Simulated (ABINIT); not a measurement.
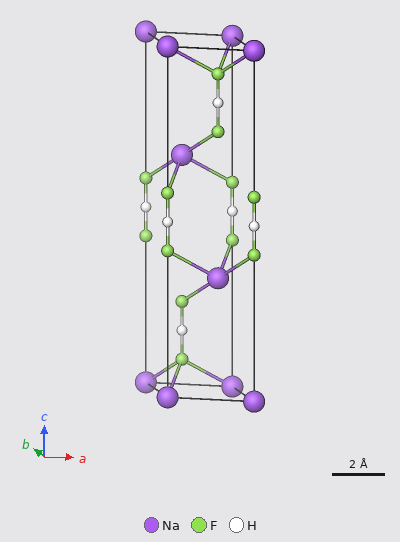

**Figure 1.** The structure (ball-and-stick view of the cell 3 times as large as that of the calculation, set on its symmetry axes, seen slightly off an axis). An atom can appear more than once, as a periodic image.

**Run report: NaHF₂, Bethe–Salpeter calculation (part 1 of 2)**

NaHF₂ (4 atoms in the cell), computed with Kohn-Sham DFT of a periodic cell, PW91, PseudoDojo NC SR PBE v0.5 standard, BSE, no spin polarisation (ABINIT 10.8.3).

The structure derives from an entry of the Crystallography Open Database.

### The input
```
# Datasets
ndtset 3

# Pseudopotentials
pp_dirpath "./"
pseudos "Na.upf, F.upf, H.upf"

# Structure
acell 9.4542672127 9.4542672127 9.4542672127
rprim
     0.3471928818     0.2004519037     0.9161201543
    -0.3471928818     0.2004519037     0.9161201543
     0.0000000000    -0.4009038075     0.9161201543
ntypat 3
znucl 11 9 1
natom 4
typat 1 2 2 3
xred
            0.0            0.0            0.0
   0.5824000000   0.5824000000   0.5824000000
   0.4176000000   0.4176000000   0.4176000000
            1/2            1/2            1/2

# Plane-wave basis
ecut 44.0

# k points
kptopt 1
ngkpt 5 5 5
nshiftk 1
shiftk 0.11 0.21 0.31
chksymbreak 0
istwfk *1

# Exchange and correlation
ixc -109134

# Bands and occupations
occopt 1

# SCF cycle
nstep 80
diemac 6.0

# Output
iomode 3
prteig 0
prtebands 0

# Dataset 1: ground state
nband1 12
tolvrs1 1.0e-12
prtden1 1
prtwf1 0
ngkpt1 5 5 5
nshiftk1 1
shiftk1 0.0 0.0 0.0

# Dataset 2: empty bands at fixed density
iscf2 -2
getden2 1
nband2 22
nbdbuf2 4
tolwfr2 1.0e-12
nstep2 120
prtden2 0

# Dataset 3: Bethe-Salpeter equation, Tamm-Dancoff
optdriver3 99
getwfk3 2
getden3 1
bs_calctype3 1
mbpt_sciss3 3.9 eV
bs_exchange_term3 1
bs_coulomb_term3 21
mdf_epsinf3 1.71
bs_coupling3 0
bs_algorithm3 2
bs_haydock_niter3 200
bs_haydock_tol3 0.02 0.0
bs_loband3 9
nband3 16
ecutwfn3 25.0
ecuteps3 5.0
bs_freq_mesh3 0.0 20.0 0.05 eV
zcut3 0.2 eV
inclvkb3 2
```

Command:
```bash
mpirun --bind-to none -np 4 abinit run.abi > log 2>&1
```

### What the program printed
```
.Version 10.8.3 of ABINIT
 DATASET    1 : space group R-3 m (#166); Bravais hR (rhombohedral)
================================================================================
 Values of the parameters that define the memory need for DATASET  1.
     intxc =       0    ionmov =       0      iscf =       7    lmnmax =       5
     lnmax =       5     mgfft =      60  mpssoang =       3    mqgrid =    3001
     natom =       4  nloc_mem =       1    nspden =       1   nspinor =       1
    nsppol =       1      nsym =      12    n1xccc =    2501    ntypat =       3
    occopt =       1   xclevel =       2
       mpw =        4531          nfft =      216000          nkpt =          19
================================================================================
================================================================================

 DATASET    2 : space group R-3 m (#166); Bravais hR (rhombohedral)
================================================================================
 Values of the parameters that define the memory need for DATASET  2.
     intxc =       0    ionmov =       0      iscf =      -2    lmnmax =       5
     lnmax =       5     mgfft =      60  mpssoang =       3    mqgrid =    3001
     natom =       4  nloc_mem =       1    nspden =       1   nspinor =       1
    nsppol =       1      nsym =      12    n1xccc =    2501    ntypat =       3
    occopt =       1   xclevel =       2
       mpw =        4522          nfft =      216000          nkpt =         125
================================================================================
================================================================================

 DATASET    3 : space group R-3 m (#166); Bravais hR (rhombohedral)
================================================================================
 Values of the parameters that define the memory need for DATASET  3.
     intxc =       0    ionmov =       0      iscf =       7    lmnmax =       5
     lnmax =       5     mgfft =      45  mpssoang =       3    mqgrid =    3001
     natom =       4  nloc_mem =       1    nspden =       1   nspinor =       1
    nsppol =       1      nsym =      12    n1xccc =    2501    ntypat =       3
    occopt =       1   xclevel =       2
       mpw =        1949          nfft =       91125          nkpt =         125
================================================================================
================================================================================

--------------------------------------------------------------------------------
------------- Echo of variables that govern the present computation ------------
--------------------------------------------------------------------------------
 -outvars: echo values of preprocessed input variables --------
            acell      9.4542672127E+00  9.4542672127E+00  9.4542672127E+00 Bohr
              amu      2.29897680E+01  1.89984032E+01  1.00794000E+00
  bs_coulomb_term1         11
  bs_coulomb_term2         11
  bs_coulomb_term3         21
     bs_freq_mesh1     0.00000000E+00  0.00000000E+00  3.67493222E-04 Hartree
     bs_freq_mesh2     0.00000000E+00  0.00000000E+00  3.67493222E-04 Hartree
     bs_freq_mesh3     0.00000000E+00  7.34986444E-01  1.83746611E-03 Hartree
 bs_haydock_niter1        100
 bs_haydock_niter2        100
 bs_haydock_niter3        200
        bs_loband1          0
        bs_loband2          0
        bs_loband3          9
      chksymbreak           0
           diemac      6.00000000E+00
             ecut1     4.40000000E+01 Hartree
             ecut2     4.40000000E+01 Hartree
             ecut3     2.50000000E+01 Hartree
          ecuteps1     0.00000000E+00 Hartree
          ecuteps2     0.00000000E+00 Hartree
          ecuteps3     5.00000000E+00 Hartree
          ecutwfn1     0.00000000E+00 Hartree
          ecutwfn2     0.00000000E+00 Hartree
          ecutwfn3     2.50000000E+01 Hartree
           getden1          0
           getden2          1
           getden3          1
           getwfk1          0
           getwfk2          0
           getwfk3          2
             iscf1          7
             iscf2         -2
             iscf3          7
              ixc     -109134
           jdtset        1    2    3
                       outvar_i_n : Printing only first  50 k-points.
         kptrlatt        5    0    0      0    5    0      0    0    5
          kptrlen      3.28245428E+01
       mbpt_sciss1     0.00000000E+00 Hartree
       mbpt_sciss2     0.00000000E+00 Hartree
       mbpt_sciss3     1.43322356E-01 Hartree
       mdf_epsinf1     0.00000000E+00
       mdf_epsinf2     0.00000000E+00
       mdf_epsinf3     1.71000000E+00
            natom           4
            nband1         12
            nband2         22
            nband3         16
           nbdbuf1          0
           nbdbuf2          4
           nbdbuf3          0
           ndtset           3
            ngfft1         60      60      60
            ngfft2         60      60      60
            ngfft3         45      45      45
             nkpt1         19
             nkpt2        125
             nkpt3        125
           npweps1          0
           npweps2          0
           npweps3        171
            nstep1         80
            nstep2        120
            nstep3         80
             nsym          12
           ntypat           3
        optdriver1          0
        optdriver2          0
        optdriver3         99
           prtden1          1
           prtden2          0
           prtden3          1
        prtebands           0
           prteig           0
            prtwf1          0
            prtwf2          1
            prtwf3          1
            rprim      3.4719288180E-01  2.0045190370E-01  9.1612015430E-01
                      -3.4719288180E-01  2.0045190370E-01  9.1612015430E-01
                       0.0000000000E+00 -4.0090380750E-01  9.1612015430E-01
           shiftk1     0.00000000E+00  0.00000000E+00  0.00000000E+00
           shiftk2     1.10000000E-01  2.10000000E-01  3.10000000E-01
           shiftk3     1.10000000E-01  2.10000000E-01  3.10000000E-01
          spgroup         166
           tolvrs1     1.00000000E-12
           tolvrs2     0.00000000E+00
           tolvrs3     0.00000000E+00
           tolwfr1     0.00000000E+00
           tolwfr2     1.00000000E-12
           tolwfr3     0.00000000E+00
            typat      1  2  2  3
                       outvars : Printing only first  50 k-points.
           xangst      0.0000000000E+00  0.0000000000E+00  0.0000000000E+00
                      -2.0659263603E-16 -2.9137395620E-10  8.0079999944E+00
                      -1.0375404789E-16 -2.0892472614E-10  5.7419999960E+00
                       0.0000000000E+00 -2.5014917108E-10  6.8749999952E+00
            xcart      0.0000000000E+00  0.0000000000E+00  0.0000000000E+00
                      -3.9040350173E-16 -5.5061697744E-10  1.5132926806E+01
                      -1.9606673497E-16 -3.9481051333E-10  1.0850807407E+01
                       0.0000000000E+00 -4.7271342396E-10  1.2991867107E+01
             xred      0.0000000000E+00  0.0000000000E+00  0.0000000000E+00
                       5.8240000000E-01  5.8240000000E-01  5.8240000000E-01
                       4.1760000000E-01  4.1760000000E-01  4.1760000000E-01
                       5.0000000000E-01  5.0000000000E-01  5.0000000000E-01
             zcut1     3.67493260E-03 Hartree
             zcut2     3.67493260E-03 Hartree
             zcut3     7.34986444E-03 Hartree
            znucl       11.00000    9.00000    1.00000

================================================================================

 chkinp: Checking input parameters for consistency, jdtset=   1.

 chkinp: Checking input parameters for consistency, jdtset=   2.

 chkinp: Checking input parameters for consistency, jdtset=   3.

================================================================================
== DATASET  1 ==================================================================

--- !DatasetInfo
iteration_state: {dtset: 1, }
dimensions: {natom: 4, nkpt: 19, mband: 12, nsppol: 1, nspinor: 1, nspden: 1, mpw: 4531, }
cutoff_energies: {ecut:  44.0, pawecutdg:  -1.0, }
electrons: {nelect:   2.40000000E+01, charge:   0.00000000E+00, occopt:   1.00000000E+00, tsmear:   1.00000000E-02, }
meta: {optdriver: 0, ionmov: 0, optcell: 0, iscf: 7, paral_kgb: 0, }
...

 Real(R)+Recip(G) space primitive vectors, cartesian coordinates (Bohr,Bohr^-1):
 R(1)=  3.2824543  1.8951259  8.6612447  G(1)=  0.1523250  0.0879449  0.0384856
 R(2)= -3.2824543  1.8951259  8.6612447  G(2)= -0.1523250  0.0879449  0.0384856
 R(3)=  0.0000000 -3.7902517  8.6612447  G(3)=  0.0000000 -0.1758898  0.0384856
 Unit cell volume ucvol=  3.2327216E+02 bohr^3
 Angles (23,13,12)=  4.06314301E+01  4.06314301E+01  4.06314301E+01 degrees

 getcut: wavevector=  0.0000  0.0000  0.0000  ngfft=  60  60  60
         ecut(hartree)=     44.000   => boxcut(ratio)=   2.12557

--- Pseudopotential description ------------------------------------------------
- pspini: atom type   1  psp file is ./Na.upf
  11.00000   9.00000  171031                  znucl, zion, pspdat
12 -101130 1 -1 1992                          pspcod,pspxc,lmax,lloc,mmax
     nproj     2     2     0

- pspini: atom type   2  psp file is ./F.upf
   9.00000   7.00000  171031                  znucl, zion, pspdat
12 -101130 2 -1 832                           pspcod,pspxc,lmax,lloc,mmax
     nproj     2     2     1

- pspini: atom type   3  psp file is ./H.upf
   1.00000   1.00000  171031                  znucl, zion, pspdat
12 -101130 1 -1 1166                          pspcod,pspxc,lmax,lloc,mmax
     nproj     2     1     0

   4.67405406E+02                                ecore*ucvol(ha*bohr**3)
--------------------------------------------------------------------------------

================================================================================

--- !BeginCycle
iteration_state: {dtset: 1, }
solver: {iscf: 7, nstep: 80, nline: 4, wfoptalg: 0, }
tolerances: {tolvrs: 1.00E-12, }
...

     iter   Etot(hartree)      deltaE(h)  residm     vres2
 ETOT  1  -95.540615346739    -9.554E+01 3.237E-01 3.173E+02
 ETOT  2  -95.854983753612    -3.144E-01 3.326E-03 1.376E+02
 ETOT  3  -95.861847553136    -6.864E-03 5.740E-05 3.333E+01
 ETOT  4  -95.860468106651     1.379E-03 1.094E-04 1.732E+01
 ETOT  5  -95.862261640933    -1.794E-03 9.138E-05 1.641E+00
 ETOT  6  -95.862341903134    -8.026E-05 6.400E-06 7.299E-02
 ETOT  7  -95.862343587288    -1.684E-06 3.180E-08 3.995E-03
 ETOT  8  -95.862343774325    -1.870E-07 1.531E-08 1.352E-04
 ETOT  9  -95.862343776104    -1.779E-09 2.609E-10 8.547E-06
 ETOT 10  -95.862343776364    -2.601E-10 3.174E-11 1.323E-07
 ETOT 11  -95.862343776372    -8.214E-12 3.364E-13 3.420E-09
 ETOT 12  -95.862343776367     5.031E-12 9.245E-15 6.377E-11
 ETOT 13  -95.862343776369    -1.961E-12 1.142E-16 1.494E-12
 ETOT 14  -95.862343776369     7.958E-13 1.922E-18 4.265E-14

 At SCF step   14       vres2   =  4.27E-14 < tolvrs=  1.00E-12 =>converged.

 Cartesian components of stress tensor (hartree/bohr^3)
  sigma(1 1)= -3.95972353E-05  sigma(3 2)=  1.61294755E-13
  sigma(2 2)= -3.95972337E-05  sigma(3 1)=  0.00000000E+00
  sigma(3 3)= -9.34093506E-05  sigma(2 1)=  0.00000000E+00

--- !ResultsGS
iteration_state: {dtset: 1, }
comment   : Summary of ground state results
lattice_vectors:
- [  3.2824543,   1.8951259,   8.6612447, ]
- [ -3.2824543,   1.8951259,   8.6612447, ]
- [  0.0000000,  -3.7902517,   8.6612447, ]
lattice_lengths: [   9.45427,    9.45427,    9.45427, ]
lattice_angles: [ 40.631,  40.631,  40.631, ] # degrees, (23, 13, 12)
lattice_volume:   3.2327216E+02
convergence: {deltae:  7.958E-13, res2:  4.265E-14, residm:  1.922E-18, diffor: null, }
etotal    :  -9.58623438E+01
entropy   :   0.00000000E+00
fermie    :  -1.28031118E-01
cartesian_stress_tensor: # hartree/bohr^3
- [ -3.95972353E-05,   0.00000000E+00,   0.00000000E+00, ]
- [  0.00000000E+00,  -3.95972337E-05,   1.61294755E-13, ]
- [  0.00000000E+00,   1.61294755E-13,  -9.34093506E-05, ]
pressure_GPa:   1.6927E+00
xred      :
- [  0.0000E+00,   0.0000E+00,   0.0000E+00, Na]
- [  5.8240E-01,   5.8240E-01,   5.8240E-01,  F]
- [  4.1760E-01,   4.1760E-01,   4.1760E-01,  F]
- [  5.0000E-01,   5.0000E-01,   5.0000E-01,  H]
cartesian_forces: # hartree/bohr
- [ -2.64241834E-19,  -2.16840434E-19,  -0.00000000E+00, ]
- [  8.96118037E-19,   3.33844766E-19,   4.09180877E-03, ]
- [ -3.67634369E-19,   9.98361026E-20,  -4.09180877E-03, ]
- [ -2.64241834E-19,  -2.16840434E-19,  -0.00000000E+00, ]
force_length_stats: {min:   3.41823815E-19, max:   4.09180877E-03, mean:   2.04590438E-03, }
...

 Integrated electronic density in atomic spheres:
 ------------------------------------------------
 Atom  Sphere_radius  Integrated_density
    1        2.00000          7.95239261
    2        2.00000          7.13479274
    3        2.00000          7.13479274
    4        2.00000          4.84414207
================================================================================

 ----iterations are completed or convergence reached----

 Mean square residual over all n,k,spin=   43.254E-20; max=  19.224E-19
 reduced coordinates (array xred) for    4 atoms
       0.000000000000      0.000000000000      0.000000000000
       0.582400000000      0.582400000000      0.582400000000
       0.417600000000      0.417600000000      0.417600000000
       0.500000000000      0.500000000000      0.500000000000
 rms dE/dt=  2.5060E-02; max dE/dt=  3.5440E-02; dE/dt below (all hartree)
    1       0.000000000000      0.000000000000      0.000000000000
    2      -0.035440157138     -0.035440157138     -0.035440157138
    3       0.035440157138      0.035440157138      0.035440157138
    4       0.000000000000      0.000000000000      0.000000000000
```

Cost: the ABINIT run behind this (4 atoms in its input) needed 12 min of wall time on 4 MPI ranks of Intel Xeon at 2.5 GHz (Skylake/Cascade Lake). The host was shared with other jobs, which can slow a run.
